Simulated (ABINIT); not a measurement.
## Beyond one shot: KBr (Fm-3m)

Aim: iterate the self-energy on KBr (Fm-3m) and follow the gap from cycle to cycle.

Method: PBE and many-body steps on it, plane waves, in ABINIT 10.8.3.

### 1. The structure

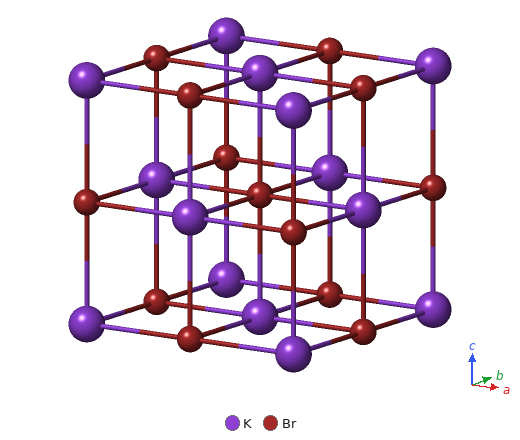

The starting structure, seen from a free direction (potassium purple, bromine red). This picture shows the conventional cell, with its axes. Some periodic images of atoms are drawn too.

Structure file:

```cif
data_structure
_symmetry_space_group_name_H-M 'Fm-3m'
_symmetry_Int_Tables_number 225
_cell_length_a 6.6000
_cell_length_b 6.6000
_cell_length_c 6.6000
_cell_angle_alpha 90.000
_cell_angle_beta 90.000
_cell_angle_gamma 90.000
_cell_volume 287.50
loop_
_atom_site_label
_atom_site_type_symbol
_atom_site_symmetry_multiplicity
_atom_site_Wyckoff_symbol
_atom_site_fract_x
_atom_site_fract_y
_atom_site_fract_z
_atom_site_occupancy
K1 K 4 a 0.00000 0.00000 0.00000 1
Br1 Br 4 b 0.50000 0.00000 0.00000 1
```

The cell and positions come from the Crystallography Open Database and are kept as given unless a step says otherwise.

### 2. Empty states on the mesh, 4×4×4 mesh, 179 bands

This step: ABINIT 10.8.3; DFT, PBE, plane waves, norm-conserving pseudopotentials.

The sums over transitions need many empty states on a uniform mesh; this step solves for them.

Input file run.abi:

```
acell 3*1.0 Angstrom
rprim 
  0.000000000000 3.300000000000 3.300000000000
  3.300000000000 0.000000000000 3.300000000000
  3.300000000000 3.300000000000 0.000000000000
ntypat 2
znucl 19 35
natom 2
typat 1 2
xred 
  0.000000000000 0.000000000000 0.000000000000
  0.500000000000 0.500000000000 0.500000000000
pp_dirpath "pseudos"
pseudos "K.upf, Br.upf"
ecut 33
ngkpt 4 4 4
nshiftk 1
shiftk 0 0 0
kptopt 1
chksymbreak 0
irdden 1
istwfk *1
nband 179
prtvol 0
optdriver 6
gwr_task "HDIAGO"
paral_kgb 0
occopt 1
indata_prefix "in"
outdata_prefix "out"
tmpdata_prefix "tmp"
```

Started as:

```bash
OMP_NUM_THREADS=1 mpirun -n 4 abinit run.abi > log
```

Output:

```text
.Version 10.8.3 of ABINIT. v10.8.2 released Aug 2026.

 Symmetries : space group Fm -3 m (#225); Bravais cF (face-center cubic)
[... echo of the input left out ...]
== DATASET  1 ==================================================================
-   mpi_nproc: 4, omp_nthreads: 1 (-1 if OMP is not activated)

--- !DatasetInfo
iteration_state: {dtset: 1, }
dimensions: {natom: 2, nkpt: 8, mband: 179, nsppol: 1, nspinor: 1, nspden: 1, mpw: 4477, }
cutoff_energies: {ecut:  33.0, pawecutdg:  -1.0, }
[...]
Direct band gap semiconductor
 Fundamental gap:     4.436 (eV)
   VBM:    -0.010 (eV) at k: [ 0.0000E+00,  0.0000E+00,  0.0000E+00]
   CBM:     4.426 (eV) at k: [ 0.0000E+00,  0.0000E+00,  0.0000E+00]
 Direct gap:         4.436 (eV) at k: [ 0.0000E+00,  0.0000E+00,  0.0000E+00]

== END DATASET(S) ==============================================================
================================================================================

 -outvars: echo values of variables after computation  --------
           etotal      0.0000000000E+00
            nband         179
             nkpt           8
          spgroup         225
 [... the other variables as echoed above ...]

 Calculation completed.
```

The job ended after 1.9 min (4 MPI ranks of Arm Neoverse V1, shared host; peak memory 4.4 GiB).

Numbers from this step:

```
gap                                                           : 4.436 eV
k of the valence top                                          : 0, 0, 0
k of the conduction bottom                                    : 0, 0, 0
least direct gap                                              : 4.436 eV
k points computed                                             : 8
lowest point of the top converged band, above the valence top : 93.5189 eV
```

On this mesh the gap is 4.436 eV.

The density comes from a self-consistent run that is not shown.

### 3. Screening, 4×4×4 mesh, 171 bands, screening to 163.3 eV

The RPA dielectric matrix is built and inverted for each q.

This step: RPA screening on PBE, plane waves, norm-conserving pseudopotentials.

run.abi: that of step 2 with these lines changed.

```diff
@@ -20,10 +20,11 @@
 chksymbreak 0
-irdden 1
 istwfk *1
-nband 179
-prtvol 0
-optdriver 6
-gwr_task "HDIAGO"
-paral_kgb 0
 occopt 1
+irdwfk 1
+optdriver 3
+nband 171
+ecuteps 6
+inclvkb 2
+awtr 1
+symchi 1
 indata_prefix "in"
```

Output:

```text
.Version 10.8.3 of ABINIT. v10.8.2 released Aug 2026.

 Symmetries : space group Fm -3 m (#225); Bravais cF (face-center cubic)
[... echo of the input left out ...]
== DATASET  1 ==================================================================
-   mpi_nproc: 4, omp_nthreads: 1 (-1 if OMP is not activated)

--- !DatasetInfo
iteration_state: {dtset: 1, }
dimensions: {natom: 2, nkpt: 8, mband: 171, nsppol: 1, nspinor: 1, nspden: 1, mpw: 4477, }
cutoff_energies: {ecut:  33.0, pawecutdg:  -1.0, }
electrons: {nelect:   1.60000000E+01, charge:   0.00000000E+00, occopt:   1.00000000E+00, tsmear:   1.00000000E-02, }

 SCREENING: Calculation of the susceptibility and dielectric matrices

 Based on a program developped by R.W. Godby, V. Olevano, G. Onida, and L. Reining.
 Incorporated in ABINIT by V. Olevano, G.-M. Rignanese, and M. Torrent.
.Using double precision arithmetic ; gwpc =  8

[... cell and pseudopotentials left out ...]
--------------------------------------------------------------------------------

 ==== K-mesh for the wavefunctions ====
 Number of points in the irreducible wedge :     8
[... list of points left out ...]
 Together with 48 symmetry operations and time-reversal symmetry
 yields    64 points in the full Brillouin Zone.

 ==== Q-mesh for the screening function ====
 Number of points in the irreducible wedge :     8
[... list of points left out ...]
 Together with 48 symmetry operations and time-reversal symmetry
 yields    64 points in the full Brillouin Zone.

 setmesh: FFT mesh size selected  =    36x   36x   36
          total number of points  =        46656

 vcoul_init : cutoff-mode = AUXILIARY_FUNCTION
 q-points for optical limit:   1
     1)      0.000010    0.000020    0.000030

- screening: taking advantage of time-reversal symmetry
- Maximum band index for partially occupied states nbvw = 8
- Remaining bands to be divided among processors   nbcw = 163
- Number of bands treated by each node ~40

 Number of electrons calculated from density =   16.0000; Expected =   16.0000
 average of density, n =  0.032988
 r_s =    1.9343
 omega_plasma =   17.5199 [eV]

 calculating chi0 at frequencies [eV] :
  1    0.000000E+00    0.000000E+00
  2    0.000000E+00    1.751989E+01

--------------------------------------------------------------------------------
  q-point number  1        q = ( 0.000000, 0.000000, 0.000000) [r.l.u.]
--------------------------------------------------------------------------------
[... chi0 elements left out ...]
 For q-point:  0.000010 0.000020 0.000030
  dielectric constant =   2.3739
  dielectric constant without local fields =   2.8537

  Average fulfillment of the sum rule on Im[epsilon] for q-point    1 :     82.26  [%]
[... wings left out ...]
  q-point number  2        q = ( 0.250000, 0.000000, 0.000000) [r.l.u.]
--------------------------------------------------------------------------------
[... chi0 elements left out ...]
  Average fulfillment of the sum rule on Im[epsilon] for q-point    2 :     87.37  [%]

 [... 6 further q-points ...]
```

The job ended after 61 s (4 MPI ranks; peak memory 1.6 GiB; 4.1 min of CPU time).

Numbers from this step:

* ε∞ with local fields, on this mesh, along the program's q direction: 2.374
* the same without local fields: 2.854
* plasma frequency: 17.52 eV
* plane waves in the screening matrix: 331

Local fields lower ε∞ by 17 %.

### 4. G0W0

The self-energy is evaluated for the states that the input lists, and the levels follow from it, in one-shot runs by the linearised quasiparticle equation.

This step: G0W0 on PBE, plane waves, norm-conserving pseudopotentials.

run.abi: that of step 3 with these lines changed.

```diff
@@ -23,8 +23,15 @@
 irdwfk 1
-optdriver 3
+optdriver 4
 nband 171
+gwcalctyp 0
+ecutsigx 33
+symsigma 1
+nkptgw 1
+kptgw 
+  0.0000000000 0.0000000000 0.0000000000
+bdgw 
+  6 12
 ecuteps 6
-inclvkb 2
-awtr 1
-symchi 1
+irdscr 1
+ppmodel 1
 indata_prefix "in"
```

Output:

```text
.Version 10.8.3 of ABINIT. v10.8.2 released Aug 2026.

 Symmetries : space group Fm -3 m (#225); Bravais cF (face-center cubic)
[... echo of the input left out ...]
== DATASET  1 ==================================================================
-   mpi_nproc: 4, omp_nthreads: 1 (-1 if OMP is not activated)

--- !DatasetInfo
iteration_state: {dtset: 1, }
dimensions: {natom: 2, nkpt: 8, mband: 171, nsppol: 1, nspinor: 1, nspden: 1, mpw: 4477, }
cutoff_energies: {ecut:  33.0, pawecutdg:  -1.0, }
electrons: {nelect:   1.60000000E+01, charge:   0.00000000E+00, occopt:   1.00000000E+00, tsmear:   1.00000000E-02, }

 SIGMA: Calculation of the GW corrections

 Based on a program developped by R.W. Godby, V. Olevano, G. Onida, and L. Reining.
 Incorporated in ABINIT by V. Olevano, G.-M. Rignanese, and M. Torrent.
.Using double precision arithmetic ; gwpc =  8

[... cell and pseudopotentials left out ...]
--------------------------------------------------------------------------------

 ==== K-mesh for the wavefunctions ====
 Number of points in the irreducible wedge :     8
[... list of points left out ...]
 Together with 48 symmetry operations and time-reversal symmetry
 yields    64 points in the full Brillouin Zone.

 ==== Q-mesh for screening function ====
 Number of points in the irreducible wedge :     8
[... list of points left out ...]
 Together with 48 symmetry operations and time-reversal symmetry
 yields    64 points in the full Brillouin Zone.

 vcoul_init : cutoff-mode = AUXILIARY_FUNCTION
 q-points for optical limit:   1
     1)      0.000010    0.000020    0.000030
 setmesh: FFT mesh size selected  =    45x   45x   45
          total number of points  =        91125

 Number of electrons calculated from density =   16.0000; Expected =   16.0000
 average of density, n =  0.032988
 r_s =    1.9343
 omega_plasma =   17.5199 [eV]

 === KS Band Gaps ===
  >>>> For spin  1
   Minimum direct gap =   4.4359 [eV], located at k-point      :   0.0000  0.0000  0.0000
   Fundamental gap    =   4.4359 [eV], Top of valence bands at :   0.0000  0.0000  0.0000
                                       Bottom of conduction at :   0.0000  0.0000  0.0000
 SIGMA fundamental parameters:
 PLASMON POLE MODEL  1
 number of plane-waves for SigmaX                 4477
 number of plane-waves for SigmaC and W            331
 number of plane-waves for wavefunctions          4477
 number of bands                                   171
 number of independent spin polarizations            1
 number of spinorial components                      1
 number of k-points in IBZ                           8
 number of q-points in IBZ                           8
 number of symmetry operations                      48
 number of k-points in BZ                           64
 number of q-points in BZ                           64
 number of frequencies for dSigma/dE                 9
 frequency step for dSigma/dE [eV]                0.25
 number of omega for Sigma on real axis              0
 max omega for Sigma on real axis  [eV]           0.00
 zcut for avoiding poles [eV]                     0.10

 EPSILON^-1 parameters (SCR file):
 dimension of the eps^-1 matrix on file            331
 dimension of the eps^-1 matrix used               331
 number of plane-waves for wavefunctions          4477
 number of bands                                   171
 number of q-points in IBZ                           8
 number of frequencies                               2
 number of real frequencies                          1
 number of imag frequencies                          1

 matrix elements of self-energy operator (all in [eV])

 Perturbative Calculation

--- !SelfEnergy_ee
iteration_state: {dtset: 1, }
kpoint     : [   0.000,    0.000,    0.000, ]
spin       : 1
KS_gap     :    4.436
QP_gap     :    6.905
Delta_QP_KS:    2.469
data: !SigmaeeData |
     Band     E0 <VxcDFT>   SigX SigC(E0)      Z dSigC/dE  Sig(E)    E-E0       E
        6  -0.010 -12.760 -16.565   1.554   0.814  -0.228 -14.593  -1.832  -1.842
        7  -0.010 -12.760 -16.565   1.554   0.814  -0.228 -14.593  -1.832  -1.842
        8  -0.010 -12.760 -16.565   1.554   0.814  -0.228 -14.593  -1.832  -1.842
        9   4.426  -6.661  -3.089  -2.835   0.865  -0.156  -6.024   0.637   5.063
       10   7.598  -8.409  -3.762  -3.025   0.859  -0.164  -7.015   1.394   8.992
       11   7.598  -8.409  -3.762  -3.025   0.859  -0.164  -7.015   1.394   8.992
       12   7.598  -8.409  -3.762  -3.025   0.859  -0.164  -7.015   1.394   8.992

== END DATASET(S) ==============================================================
================================================================================

 -outvars: echo values of variables after computation  --------
           etotal      0.0000000000E+00
            nband         171
             nkpt           8
          spgroup         225
 [... the other variables as echoed above ...]

 Calculation completed.
```

The job ended after 17 s (4 MPI ranks; peak memory 1.6 GiB; 66 s of CPU time).

Numbers from this step:

```
G0W0 gap on the points computed              : 6.905 eV
starting gap on the mesh                     : 4.436 eV
k of the valence top                         : 0, 0, 0
k of the conduction bottom                   : 0, 0, 0
Z at the valence top                         : 0.814
Z at the conduction bottom                   : 0.865
least direct G0W0 gap on the computed points : 6.905 eV
```

The gap on the mesh goes from 4.44 eV to 6.90 eV, a correction of +2.47 eV.

### 5. QSGW, cycle 1

This step: QSGW on PBE, plane waves, norm-conserving pseudopotentials.

run.abi: that of step 4 with these lines changed.

```diff
@@ -25,10 +25,24 @@
 nband 171
-gwcalctyp 0
+gwcalctyp 28
 ecutsigx 33
-symsigma 1
-nkptgw 1
+symsigma 0
+nkptgw 8
 kptgw 
   0.0000000000 0.0000000000 0.0000000000
+  0.2500000000 0.0000000000 0.0000000000
+  0.5000000000 0.0000000000 0.0000000000
+  0.2500000000 0.2500000000 0.0000000000
+  0.5000000000 0.2500000000 0.0000000000
+  -0.2500000000 0.2500000000 0.0000000000
+  0.5000000000 0.5000000000 0.0000000000
+  -0.2500000000 0.5000000000 0.2500000000
 bdgw 
-  6 12
+  1 15
+  1 15
+  1 15
+  1 15
+  1 15
+  1 15
+  1 15
+  1 15
 ecuteps 6
@@ -36,2 +50,3 @@
 ppmodel 1
+rhoqpmix 0.3
 indata_prefix "in"
```

Output:

```text
.Version 10.8.3 of ABINIT. v10.8.2 released Aug 2026.

 Symmetries : space group Fm -3 m (#225); Bravais cF (face-center cubic)
[... echo of the input left out ...]
== DATASET  1 ==================================================================
-   mpi_nproc: 4, omp_nthreads: 1 (-1 if OMP is not activated)

--- !DatasetInfo
iteration_state: {dtset: 1, }
dimensions: {natom: 2, nkpt: 8, mband: 171, nsppol: 1, nspinor: 1, nspden: 1, mpw: 4477, }
cutoff_energies: {ecut:  33.0, pawecutdg:  -1.0, }
electrons: {nelect:   1.60000000E+01, charge:   0.00000000E+00, occopt:   1.00000000E+00, tsmear:   1.00000000E-02, }

 SIGMA: Calculation of the GW corrections

 Based on a program developped by R.W. Godby, V. Olevano, G. Onida, and L. Reining.
 Incorporated in ABINIT by V. Olevano, G.-M. Rignanese, and M. Torrent.
.Using double precision arithmetic ; gwpc =  8

[... cell and pseudopotentials left out ...]
--------------------------------------------------------------------------------

 ==== K-mesh for the wavefunctions ====
 Number of points in the irreducible wedge :     8
[... list of points left out ...]
 Together with 48 symmetry operations and time-reversal symmetry
 yields    64 points in the full Brillouin Zone.

 ==== Q-mesh for screening function ====
 Number of points in the irreducible wedge :     8
[... list of points left out ...]
 Together with 48 symmetry operations and time-reversal symmetry
 yields    64 points in the full Brillouin Zone.

 vcoul_init : cutoff-mode = AUXILIARY_FUNCTION
 q-points for optical limit:   1
     1)      0.000010    0.000020    0.000030
 setmesh: FFT mesh size selected  =    45x   45x   45
          total number of points  =        91125

 Number of electrons calculated from density =   16.0000; Expected =   16.0000
[...]
QP_gap     :    9.566
Delta_QP_KS:    3.411
data: !SigmaeeData |
     Band     E_DFT   <VxcDFT>   E(N-1)  <Hhartree>   SigX  SigC[E(N-1)]    Z     dSigC/dE  Sig[E(N)]  DeltaE  E(N)_pert E(N)_diago
[...]
--- !SelfEnergy_ee
iteration_state: {dtset: 1, }
kpoint     : [  -0.250,    0.500,    0.250, ]
spin       : 1
KS_gap     :    7.925
QP_gap     :   11.512
Delta_QP_KS:    3.586
data: !SigmaeeData |
     Band     E_DFT   <VxcDFT>   E(N-1)  <Hhartree>   SigX  SigC[E(N-1)]    Z     dSigC/dE  Sig[E(N)]  DeltaE  E(N)_pert E(N)_diago
[...]
14    10.728   -12.483    10.728    23.211    -5.737    -3.580     1.000     0.000    -9.317     3.166    13.894    13.894
       15    10.956   -12.780    10.956    23.736    -6.151    -3.659     1.000     0.000    -9.810     2.970    13.927    13.980

 New Fermi energy :        5.343105E-02 Ha ,    1.453933E+00 eV
 New Exchange energy :    -6.490169E+00 Ha ,   -1.766065E+02 eV

 === QP Band Gaps ===
  >>>> For spin  1
   Minimum direct gap =   7.4270 [eV], located at k-point      :   0.0000  0.0000  0.0000
   Fundamental gap    =   7.4270 [eV], Top of valence bands at :   0.0000  0.0000  0.0000
                                       Bottom of conduction at :   0.0000  0.0000  0.0000

 writing QP data on file : out_QPS

 Convergence of QP corrections
 >>>>> For spin  1 <<<<<
.  kptgw no:  1; Maximum DeltaE = (  -4.001  -0.003) for band index:  4
.  kptgw no:  2; Maximum DeltaE = (  -3.997  -0.004) for band index:  4
.  kptgw no:  3; Maximum DeltaE = (  -3.995  -0.002) for band index:  4
[...]
.  kptgw no:  7; Maximum DeltaE = (  -4.009  -0.007) for band index:  3
.  kptgw no:  8; Maximum DeltaE = (  -4.015  -0.001) for band index:  3

== END DATASET(S) ==============================================================
================================================================================

 -outvars: echo values of variables after computation  --------
           etotal      0.0000000000E+00
            nband         171
             nkpt           8
          spgroup         225
 [... the other variables as echoed above ...]

 Calculation completed.
```

Run time: 12 min. Hardware: 4 MPI ranks; peak memory 2 GiB.

Numbers from this step:

| Property | Result |
| --- | --- |
| quasiparticle gap on the mesh | 7.427 eV |
| gap of the density functional on the mesh | 4.436 eV |
| k of the valence top | 0, 0, 0 |
| k of the conduction bottom | 0, 0, 0 |
| Z at the valence top | 1 |
| Z at the conduction bottom | 1 |
| least direct quasiparticle gap on the computed points | 7.427 eV |

Against G0W0 in ABINIT (4×4×4 mesh, 171 bands, screening to 163.3 eV, Godby-Needs plasmon pole), the gap moves by +0.522 eV.

[end of part 1 of 3]

[Paths, hosts, dates, memory and timing lines, banners, echoed tables and standing remarks are left out of the program output.]

[Logs are printed without paths, hosts, clocks, repeated set-up lines and the standing remarks that a program may print on its own settings, such as how far it seeks lower states.]

[Runs of the session that timed out or met a known fault of the program may be left out.]

[Hosts, paths, dates, database ids (printed as entryN), source tags and the programs' standing remarks are cut or masked in the printed files.]

[G0W0 gaps are taken among the corrected bands and points alone; a level outside them can change the order at an edge.]

[Where the unnamed code stands beside ABINIT at settings called matched, ABINIT's density can come from a denser mesh and the files from another edition; pairs whose starting gaps differed by over 0.03 eV were left out, so agreement reads better than it is.]
